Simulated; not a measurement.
# C2H2O3: one molecule under many settings

Aim: run C2H2O3 under a spread of inputs, and see what each costs and gives.

Method: the settings change from run to run; program: unnamed code, Gaussian basis.

### 1 The geometry

An earlier PBE0-D4 in a triple-zeta def2 set relaxation fixed the geometry.

7 atoms, charge 0, spin multiplicity 1.

Atoms are counted from 1 here; the program's logs count them from 0.

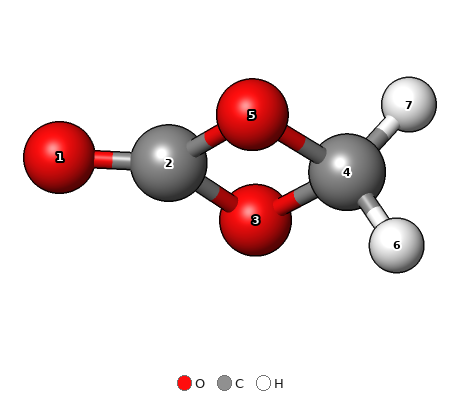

The structure; oxygen red, carbon grey, hydrogen white; atoms are numbered from 1 in the order of the file.

### 2 wB97M-V/x2c-TZVPPall

Set apart from the defaults: a grid of angular degree 23, a point charge of 0.50 e beside it, high accuracy, the search for lower states set to light.

The input, in.yaml:

```yaml
crystal:
  periodic: [false, false, false]
  atoms:
    - {symbol: O, position_ang: [-0.369484, -2.231917, 0.159788]}
    - {symbol: C, position_ang: [-0.173167, -1.078611, 0.073403]}
    - {symbol: O, position_ang: [0.917684, -0.310412, 0.364156]}
    - {symbol: C, position_ang: [0.147767, 0.807083, -0.067696]}
    - {symbol: O, position_ang: [-0.957425, -0.044859, -0.351949]}
    - {symbol: H, position_ang: [-0.060327, 1.511543, 0.738435]}
    - {symbol: H, position_ang: [0.556151, 1.279273, -0.961937]}
basis:
  gaussian: {orbitals: x2c-TZVPPall, final_grid: {core_spheres: 8, valence_spheres: 7, degree: 23}, point_charges: [{charge: 0.50, position_ang: [4.411, 0.972, 0.301]}]}
hamiltonian: {xc: {name: wB97M-V}}
accuracy: high
scf: {lower_state_search: light}
output: {forces: true}
```

Command:

```
> dft run in.yaml --threads 2 --pin off --events-out ev --progress --plain --max-ram 4352MiB
```

Log, cut to the lines that bear on the results:

```text
Functional definition: wB97M-V
  name "wB97M-V"
  cite "Mardirossian & Head-Gordon, J. Chem. Phys. 144, 214110 (2016) doi:10.1063/1.4952647"
  cite "Becke, J. Chem. Phys. 107, 8554 (1997) doi:10.1063/1.475007"
  cite "Vydrov & Van Voorhis, J. Chem. Phys. 133, 244103 (2010) doi:10.1063/1.3521275"
  # Of w^i u^j: cxij and so on, Table III.
[...]
  gx(w, u) = 1 - cx + cx01*u + cx10*w
  gss(w, u) = css00 + css04*u^4 + css10*w + css20*w^2 + css43*w^4*u^3
  gos(w, u) = cos00 + cos10*w + (cos20 + cos21*u)*w^2 + (cos60 + cos61*u)*w^6
[...]
      + integral(e_c_pw_mod_opposite_spin*gos(b97_w_opposite, b97_u_opposite)) + vv10(b, c)
3217 factors; integrals over basis functions are off by at most 3.5e-9 eV
330 factors; integrals over basis functions are off by at most 2.3e-9 eV
[...]
mean field -8253.26168475 eV, -303.3017726527 hartree, gradient 7.1e-8 eV, S^2 0.000000; 0 other end points of the search recorded, 0 dependent functions left out
[...]
reference -8253.26168969 eV, -303.3017728344 hartree; 19, 19 occupied and 164, 164 virtual orbitals, 3217 factors
Total energy: -8253.26168969 eV, -303.3017728344 hartree
Relativity: scalar
Atom 0 at    -0.369484    -2.231917     0.159788 Å, force     0.107167     0.145428     0.007751 eV/Å
Atom 1 at    -0.173167    -1.078611     0.073403 Å, force    -0.426902    -0.608589    -0.056190 eV/Å
Atom 2 at     0.917684    -0.310412     0.364156 Å, force     0.587793     0.113064     0.147932 eV/Å
Atom 3 at     0.147767     0.807083    -0.067696 Å, force    -0.149389     0.453541    -0.046567 eV/Å
Atom 4 at    -0.957425    -0.044859    -0.351949 Å, force    -0.062254     0.083553    -0.047807 eV/Å
Atom 5 at    -0.060327     1.511543     0.738435 Å, force     0.008224    -0.077985    -0.087621 eV/Å
Atom 6 at     0.556151     1.279273    -0.961937 Å, force    -0.067152    -0.047659     0.064185 eV/Å
Dipole moment:     0.044766     0.754422    -0.066085 e Å
```

Wall time 23 s (2 threads of Intel Xeon at 2.60GHz, shared host); peak memory 1 GiB.

Largest force 0.746 eV/Å, dipole 3.64 D.

### 3 wB97X/6-31++G**

in.yaml, as its differences from that of step 2:

```diff
@@ -11,6 +11,3 @@
 basis:
-  gaussian: {orbitals: x2c-TZVPPall, final_grid: {core_spheres: 8, valence_spheres: 7, degree: 23}, point_charges: [{charge: 0.50, position_ang: [4.411, 0.972, 0.301]}]}
-hamiltonian: {xc: {name: wB97M-V}}
-accuracy: high
-scf: {lower_state_search: light}
-output: {forces: true}
+  gaussian: {orbitals: "6-31++G**"}
+hamiltonian: {xc: {name: wB97X}}
```

Launched as before.

Log, cut to the lines that bear on the results:

```text
Functional definition: wB97X
  name "wB97X"
  cite "Chai & Head-Gordon, J. Chem. Phys. 128, 084106 (2008) doi:10.1063/1.2834918"
  cite "Becke, J. Chem. Phys. 107, 8554 (1997) doi:10.1063/1.475007"
[...]
  # The coefficients of nought are those of the uniform gas.
[...]
      + exact_x_lr(omega)
[...]
      + integral(e_c_pw_opposite_spin*poly(b97_u_opposite, 1, cos1, cos2, cos3, cos4))
966 factors; their error is unknown
240 factors; integrals over basis functions are off by at most 1.7e-5 eV
[...]
mean field -8245.30634849 eV, -303.0094194375 hartree, gradient 1.2e-5 eV, S^2 0.000000; 0 other end points of the search recorded, 0 dependent functions left out
reference -8245.30628312 eV, -303.0094170352 hartree; 19, 19 occupied and 88, 88 virtual orbitals, 966 factors
Total energy: -8245.30628312 eV, -303.0094170352 hartree
```

Wall time 3.2 s (2 threads of Intel Xeon at 2.60GHz, shared host).

### 4 LC-wPBE/def2-SVP

This run has finite nuclei.

in.yaml, as its differences from that of step 3:

```diff
@@ -11,3 +11,4 @@
 basis:
-  gaussian: {orbitals: "6-31++G**"}
-hamiltonian: {xc: {name: wB97X}}
+  gaussian: {orbitals: def2-SVP, nuclear_model: gaussian}
+hamiltonian: {xc: {name: LC-wPBE}}
+output: {forces: true}
```

Same command.

Log, cut to the lines that bear on the results:

```text
Functional definition: LC-wPBE
  name "LC-wPBE"
  cite "Vydrov & Scuseria, J. Chem. Phys. 125, 234109 (2006) doi:10.1063/1.2409292"
  cite "Heyd & Scuseria, J. Chem. Phys. 120, 7274 (2004) doi:10.1063/1.1668634"
  cite "Ernzerhof & Perdew, J. Chem. Phys. 109, 3313 (1998) doi:10.1063/1.476928"
  cite "Perdew, Burke & Ernzerhof, Phys. Rev. Lett. 77, 3865 (1996) doi:10.1103/PhysRevLett.77.3865"
  parent pbe
[...]
861 factors; their error is unknown
224 factors; integrals over basis functions are off by at most 1.6e-5 eV
[...]
mean field -8235.91425995 eV, -302.6642665498 hartree, gradient 6.0e-5 eV, S^2 0.000000; 0 other end points of the search recorded, 0 dependent functions left out
[...]
reference -8235.91425995 eV, -302.6642665500 hartree; 19, 19 occupied and 61, 61 virtual orbitals, 861 factors
Total energy: -8235.91425995 eV, -302.6642665500 hartree
Atom 0 at    -0.369484    -2.231917     0.159788 Å, force    -0.004002    -0.025276     0.001107 eV/Å
Atom 1 at    -0.173167    -1.078611     0.073403 Å, force     0.043069     0.258667    -0.016855 eV/Å
Atom 2 at     0.917684    -0.310412     0.364156 Å, force    -0.346245     0.128842    -0.144723 eV/Å
Atom 3 at     0.147767     0.807083    -0.067696 Å, force    -0.129375    -0.757030     0.058041 eV/Å
Atom 4 at    -0.957425    -0.044859    -0.351949 Å, force     0.373816     0.026868     0.130269 eV/Å
Atom 5 at    -0.060327     1.511543     0.738435 Å, force    -0.044978     0.212880     0.196715 eV/Å
Atom 6 at     0.556151     1.279273    -0.961937 Å, force     0.107715     0.155049    -0.224554 eV/Å
Dipole moment:     0.134280     0.788751    -0.059122 e Å
```

Wall time 1.1 s (2 threads of Intel Xeon at 2.60GHz, shared host).

Largest force 0.770 eV/Å, dipole 3.85 D.

### 5 PBE-QIDH/cc-pVDZ

Options: a grid of angular degree 23.

in.yaml, as its differences from that of step 4:

```diff
@@ -11,4 +11,3 @@
 basis:
-  gaussian: {orbitals: def2-SVP, nuclear_model: gaussian}
-hamiltonian: {xc: {name: LC-wPBE}}
-output: {forces: true}
+  gaussian: {orbitals: cc-pVDZ, final_grid: {core_spheres: 8, valence_spheres: 7, degree: 23}}
+hamiltonian: {xc: {name: PBE-QIDH}}
```

Launched as before.

Log, cut to the lines that bear on the results:

```text
Functional definition: PBE-QIDH
  name "PBE-QIDH"
  cite "Brémond, Sancho-García, Pérez-Jiménez & Adamo, J. Chem. Phys. 141, 031101 (2014) doi:10.1063/1.4890314"
  cite "Perdew, Burke & Ernzerhof, Phys. Rev. Lett. 77, 3865 (1996) doi:10.1103/PhysRevLett.77.3865"
[...]
731 factors; integrals over basis functions are off by at most 1.1e-3 eV
[...]
mean field -8227.32755829 eV, -302.3487110844 hartree, gradient 2.4e-6 eV, S^2 0.000000; 0 other end points of the search recorded, 0 dependent functions left out
5 core orbitals not correlated: weight in the atoms' cores, before any rotation towards them, 1.000 or more for the frozen orbitals, at most 0.000 for the correlated occupied ones
reference -8227.32756409 eV, -302.3487112975 hartree; 14, 14 occupied and 61, 61 virtual orbitals, 731 factors
second order -24.70818645 eV of doubles, -0.00000000 eV of singles
Total energy: -8235.56362624 eV, -302.6513809990 hartree
```

Wall time 0.95 s (2 threads of Intel Xeon at 2.60GHz, shared host).

### 6 r2SCANh/def2-SVPD

in.yaml, as its differences from that of step 5:

```diff
@@ -11,3 +11,3 @@
 basis:
-  gaussian: {orbitals: cc-pVDZ, final_grid: {core_spheres: 8, valence_spheres: 7, degree: 23}}
-hamiltonian: {xc: {name: PBE-QIDH}}
+  gaussian: {orbitals: def2-SVPD}
+hamiltonian: {xc: {name: r2SCANh}}
```

Launched as before.

Log, cut to the lines that bear on the results:

```text
Functional definition: r2SCANh
  name "r2SCANh"
  cite "Bursch, Neugebauer, Ehlert & Grimme, J. Chem. Phys. 156, 134105 (2022) doi:10.1063/5.0086040"
  cite "Furness, Kaplan, Ning, Perdew & Sun, J. Phys. Chem. Lett. 11, 8208 (2020) doi:10.1021/acs.jpclett.0c02405"
  cite "Furness, Kaplan, Ning, Perdew & Sun, J. Phys. Chem. Lett. 11, 9248 (2020) doi:10.1021/acs.jpclett.0c03077"
  parent r2scan
[...]
1021 factors; their error is unknown
[...]
mean field -8236.60683653 eV, -302.6897182697 hartree, gradient 7.4e-6 eV, S^2 0.000000; 0 other end points of the search recorded, 0 dependent functions left out
reference -8236.60684964 eV, -302.6897187516 hartree; 19, 19 occupied and 106, 106 virtual orbitals, 1021 factors
Total energy: -8236.60684964 eV, -302.6897187516 hartree
```

It took 2.2 s on 2 threads of Intel Xeon at 2.60GHz, shared host.

### 7 B3LYP5/def2-mTZVPP

Options: finite nuclei, relativity set to scalar, high accuracy.

in.yaml, as its differences from that of step 6:

```diff
@@ -11,3 +11,5 @@
 basis:
-  gaussian: {orbitals: def2-SVPD}
-hamiltonian: {xc: {name: r2SCANh}}
+  gaussian: {orbitals: def2-mTZVPP, nuclear_model: gaussian}
+hamiltonian: {xc: {name: B3LYP5}, pseudopotentials: {relativity: scalar}}
+accuracy: high
+output: {forces: true}
```

Same command.

Log, cut to the lines that bear on the results:

```text
Functional definition: B3LYP5
  name "B3LYP5"
  cite "Stephens, Devlin, Chabalowski & Frisch, J. Phys. Chem. 98, 11623 (1994) doi:10.1021/j100096a001"
  cite "Becke, Phys. Rev. A 38, 3098 (1988) doi:10.1103/PhysRevA.38.3098"
  cite "Lee, Yang & Parr, Phys. Rev. B 37, 785 (1988) doi:10.1103/PhysRevB.37.785"
  cite "Vosko, Wilk & Nusair, Can. J. Phys. 58, 1200 (1980) doi:10.1139/p80-159"
[...]
2438 factors; integrals over basis functions are off by at most 3.5e-9 eV
[...]
mean field -8250.95187296 eV, -303.2168886353 hartree, gradient 5.6e-8 eV, S^2 0.000000; 0 other end points of the search recorded, 0 dependent functions left out
[...]
reference -8250.95190603 eV, -303.2168898505 hartree; 19, 19 occupied and 101, 101 virtual orbitals, 2438 factors
Total energy: -8250.95190603 eV, -303.2168898505 hartree
Relativity: scalar
Atom 0 at    -0.369484    -2.231917     0.159788 Å, force    -0.085308    -0.502811     0.036923 eV/Å
Atom 1 at    -0.173167    -1.078611     0.073403 Å, force    -0.059831    -0.346541     0.028160 eV/Å
Atom 2 at     0.917684    -0.310412     0.364156 Å, force     0.539137    -0.078557     0.204788 eV/Å
Atom 3 at     0.147767     0.807083    -0.067696 Å, force     0.143962     0.848569    -0.062292 eV/Å
Atom 4 at    -0.957425    -0.044859    -0.351949 Å, force    -0.538946     0.074119    -0.206932 eV/Å
Atom 5 at    -0.060327     1.511543     0.738435 Å, force     0.001688     0.002317    -0.003562 eV/Å
Atom 6 at     0.556151     1.279273    -0.961937 Å, force    -0.000702     0.002904     0.002914 eV/Å
Dipole moment:     0.136230     0.800238    -0.059967 e Å
```

Run time: 6.5 s. Hardware: 2 threads of Intel Xeon at 2.60GHz, shared host; peak memory 0.48 GiB.

Largest force 0.863 eV/Å, dipole 3.91 D.

### 8 RPBE/def2-SVP

in.yaml, as its differences from that of step 7:

```diff
@@ -11,5 +11,3 @@
 basis:
-  gaussian: {orbitals: def2-mTZVPP, nuclear_model: gaussian}
-hamiltonian: {xc: {name: B3LYP5}, pseudopotentials: {relativity: scalar}}
-accuracy: high
-output: {forces: true}
+  gaussian: {orbitals: def2-SVP}
+hamiltonian: {xc: {name: RPBE}}
```

The command is unchanged.

Log:

```text
Functional definition: RPBE
  name "RPBE"
  cite "Hammer, Hansen & Nørskov, Phys. Rev. B 59, 7413 (1999) doi:10.1103/PhysRevB.59.7413"
  cite "Perdew, Burke & Ernzerhof, Phys. Rev. Lett. 77, 3865 (1996) doi:10.1103/PhysRevLett.77.3865"
  parameter kappa = 0.804
  parameter beta = 0.06672455060314922
  exchange = rpbe_x(kappa = kappa, mu = beta*pi^2/3)
  correlation = pbe_c(beta = beta)
861 factors; their error is unknown
mean field evaluation 1: about -8235.4968 eV, gradient 5.5e1 eV
mean field evaluation 2: about -8219.6815 eV, gradient 1.1e2 eV
mean field evaluation 4: about -8240.6973 eV, gradient 7.8e0 eV
mean field evaluation 8: about -8240.8065 eV, gradient 2.4e-1 eV
mean field evaluation 16: about -8240.7644 eV, gradient 7.1e-5 eV
mean field -8240.76441989 eV, -302.8425066403 hartree, gradient 7.1e-5 eV, S^2 0.000000; 0 other end points of the search recorded, 0 dependent functions left out
reference -8240.76444048 eV, -302.8425073970 hartree; 19, 19 occupied and 61, 61 virtual orbitals, 861 factors
Total energy: -8240.76444048 eV, -302.8425073970 hartree
```

Wall time 0.7 s (2 threads of Intel Xeon at 2.60GHz, shared host).

### 9 RPBE/ANO-RCC-VTZP

This run has charge +1, multiplicity 2, atoms shaken by 0.03 Å, the search for lower states set to full.

The input, in.yaml:

```yaml
crystal:
  periodic: [false, false, false]
  atoms:
    - {symbol: O, position_ang: [-0.380760, -2.228458, 0.120272]}
    - {symbol: C, position_ang: [-0.177281, -1.075712, 0.070668]}
    - {symbol: O, position_ang: [0.913473, -0.330402, 0.351799]}
    - {symbol: C, position_ang: [0.136004, 0.796115, -0.073437]}
    - {symbol: O, position_ang: [-0.943742, -0.046276, -0.367756]}
    - {symbol: H, position_ang: [-0.004637, 1.499319, 0.735686]}
    - {symbol: H, position_ang: [0.583582, 1.243655, -0.957584]}
basis:
  gaussian: {orbitals: ANO-RCC-VTZP}
total_charge: 1
magnetization: {spin_polarized: true, initial_magnetization: 1}
hamiltonian: {xc: {name: RPBE}}
scf: {lower_state_search: full}
output: {forces: true}
```

The command is unchanged.

Log, cut to the lines that bear on the results:

```text
Functional definition: RPBE
  name "RPBE"
  cite "Hammer, Hansen & Nørskov, Phys. Rev. B 59, 7413 (1999) doi:10.1103/PhysRevB.59.7413"
  cite "Perdew, Burke & Ernzerhof, Phys. Rev. Lett. 77, 3865 (1996) doi:10.1103/PhysRevLett.77.3865"
[...]
1168 factors; their error is unknown
[...]
mean field -8244.50235157 eV, -302.9798730957 hartree, gradient 6.8e-6 eV, S^2 0.756150; 10 other end points of the search recorded, 0 dependent functions left out
[...]
reference -8244.50240081 eV, -302.9798749054 hartree; 19, 18 occupied and 159, 160 virtual orbitals, 1168 factors
Total energy: -8244.50240081 eV, -302.9798749054 hartree
Relativity: scalar
Atom 0 at    -0.380760    -2.228458     0.120272 Å, force    -0.577979    -3.228011     0.263494 eV/Å
Atom 1 at    -0.177281    -1.075712     0.070668 Å, force     0.365883     1.615860    -0.390448 eV/Å
Atom 2 at     0.913473    -0.330402     0.351799 Å, force     1.836644     0.525068     0.849759 eV/Å
Atom 3 at     0.136004     0.796115    -0.073437 Å, force     0.603609    -1.328275    -0.038263 eV/Å
Atom 4 at    -0.943742    -0.046276    -0.367756 Å, force    -2.180289     0.929239    -0.640930 eV/Å
Atom 5 at    -0.004637     1.499319     0.735686 Å, force    -0.296416     0.847001     0.706295 eV/Å
Atom 6 at     0.583582     1.243655    -0.957584 Å, force     0.248548     0.639118    -0.749907 eV/Å
Dipole moment:     0.149123     0.823107    -0.044022 e Å
```

It took 31 s on 2 threads of Intel Xeon at 2.60GHz, shared host; peak memory 0.63 GiB.

Largest force 3.290 eV/Å, ⟨S²⟩ 0.756.

### 10 revPBE/cc-pVTZ

This run has D3(BJ) with three-body dispersion, high accuracy, the search for lower states set to off.

The input, in.yaml:

```yaml
crystal:
  periodic: [false, false, false]
  atoms:
    - {symbol: O, position_ang: [-0.369484, -2.231917, 0.159788]}
    - {symbol: C, position_ang: [-0.173167, -1.078611, 0.073403]}
    - {symbol: O, position_ang: [0.917684, -0.310412, 0.364156]}
    - {symbol: C, position_ang: [0.147767, 0.807083, -0.067696]}
    - {symbol: O, position_ang: [-0.957425, -0.044859, -0.351949]}
    - {symbol: H, position_ang: [-0.060327, 1.511543, 0.738435]}
    - {symbol: H, position_ang: [0.556151, 1.279273, -0.961937]}
basis:
  gaussian: {orbitals: cc-pVTZ}
hamiltonian: {xc: {name: revPBE}, dispersion: d3bjatm}
accuracy: high
scf: {lower_state_search: off}
output: {forces: true}
```

Launched as before.

Log, cut to the lines that bear on the results:

```text
Functional definition: revPBE
  name "revPBE"
  cite "Zhang & Yang, Phys. Rev. Lett. 80, 890 (1998) doi:10.1103/PhysRevLett.80.890"
  cite "Perdew, Burke & Ernzerhof, Phys. Rev. Lett. 77, 3865 (1996) doi:10.1103/PhysRevLett.77.3865"
[...]
3183 factors; integrals over basis functions are off by at most 3.1e-9 eV
[...]
mean field -8247.78924494 eV, -303.1006641991 hartree, gradient 2.4e-8 eV, S^2 0.000000; 0 other end points of the search recorded, 0 dependent functions left out
[...]
reference -8247.78924827 eV, -303.1006643215 hartree; 19, 19 occupied and 159, 159 virtual orbitals, 3183 factors
Total energy: -8248.06320300 eV, -303.1107319724 hartree
Atom 0 at    -0.369484    -2.231917     0.159788 Å, force    -0.295654    -1.738438     0.129507 eV/Å
Atom 1 at    -0.173167    -1.078611     0.073403 Å, force     0.050806     0.302867    -0.020723 eV/Å
Atom 2 at     0.917684    -0.310412     0.364156 Å, force     1.406536     0.007010     0.507739 eV/Å
Atom 3 at     0.147767     0.807083    -0.067696 Å, force     0.115902     0.683505    -0.050025 eV/Å
Atom 4 at    -0.957425    -0.044859    -0.351949 Å, force    -1.337171     0.395570    -0.540083 eV/Å
Atom 5 at    -0.060327     1.511543     0.738435 Å, force    -0.044757     0.202973     0.192465 eV/Å
Atom 6 at     0.556151     1.279273    -0.961937 Å, force     0.104339     0.146512    -0.218880 eV/Å
Dipole moment:     0.126758     0.744607    -0.055794 e Å
Checks for a lower state left out: stability, starts, cluster_reference, orbital_swaps, neighbouring_geometries, increment
```

It took 8.5 s on 2 threads of Intel Xeon at 2.60GHz, shared host; peak memory 0.59 GiB.

Largest force 1.768 eV/Å, dipole 3.64 D.

### 11 All runs side by side

```
               level  charge  multiplicity               geometry  functions  energy (eV)    time
wB97M-V/x2c-TZVPPall       0             1  relaxed, point charge        183    -8253.262    23 s
     wB97X/6-31++G**       0             1                relaxed        107    -8245.306   3.2 s
    LC-wPBE/def2-SVP       0             1                relaxed         80    -8235.914   1.1 s
    PBE-QIDH/cc-pVDZ       0             1                relaxed         80    -8235.564  0.95 s
   r2SCANh/def2-SVPD       0             1                relaxed        125    -8236.607   2.2 s
  B3LYP5/def2-mTZVPP       0             1                relaxed        120    -8250.952   6.5 s
       RPBE/def2-SVP       0             1                relaxed         80    -8240.764   0.7 s
   RPBE/ANO-RCC-VTZP       1             2                 shaken        178    -8244.502    31 s
      revPBE/cc-pVTZ       0             1                relaxed        178    -8248.063   8.5 s
```

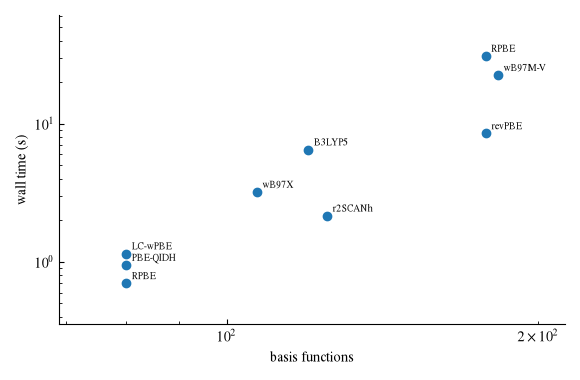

Wall time against the number of basis functions (shared host).

### 12 Outcome

| quantity | value |
| --- | --- |
| runs | 9 |
| quickest | RPBE/def2-SVP, 0.7 s |
| slowest | RPBE/ANO-RCC-VTZP, 31 s |
| spread of total energies, same state and geometry | 15.4 eV |
| dipole, same state and geometry | 3.64 to 3.91 D |

What this shows: RPBE/ANO-RCC-VTZP took 44 times as long as RPBE/def2-SVP. The jobs differ in tasks and options as well as level. The totals spread over 15 eV; they can't be compared across methods or bases. At the PBE0-D4/def2-TZVP geometry and in the same state, runs without warnings or point charges leave forces up to 1.77 eV/Å (revPBE/cc-pVTZ). At that geometry and state the dipole changes by 7 % between the lowest and highest value.
